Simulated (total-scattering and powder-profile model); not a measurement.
# What X-rays and neutrons weigh differently in Sr₂Bi₂O₅

Sr₂Bi₂O₅ in the orthorhombic space group Pnma, a = 14.326 Å, b = 6.208 Å and c = 7.675 Å (computed by DFT). Both functions were computed from this structure, cut at Q = 25 Å⁻¹.

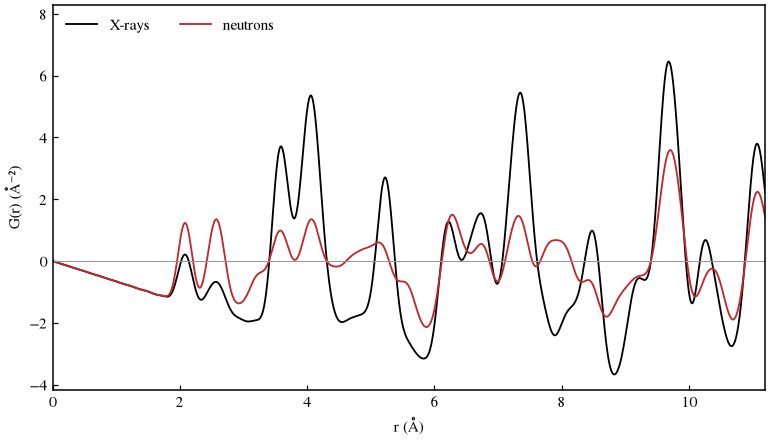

Every pair of atoms contributes at the same distance to both curves, but not with the same weight, since it counts by the product of what both atoms scatter. Bi–Bi pairs, nearest at 3.56 Å, have a weight of 7.02 with X-rays and 1.63 with neutrons (1 would be a pair of average scatterers). X-rays weigh atoms by their electrons (Bi 83, Sr 38 and O 8), neutrons by nuclear scattering lengths (Bi 8.5 fm, Sr 7.0 fm and O 5.8 fm). The structure is taken as given: this run doesn't tell whether it is the form that the compound takes at room conditions.
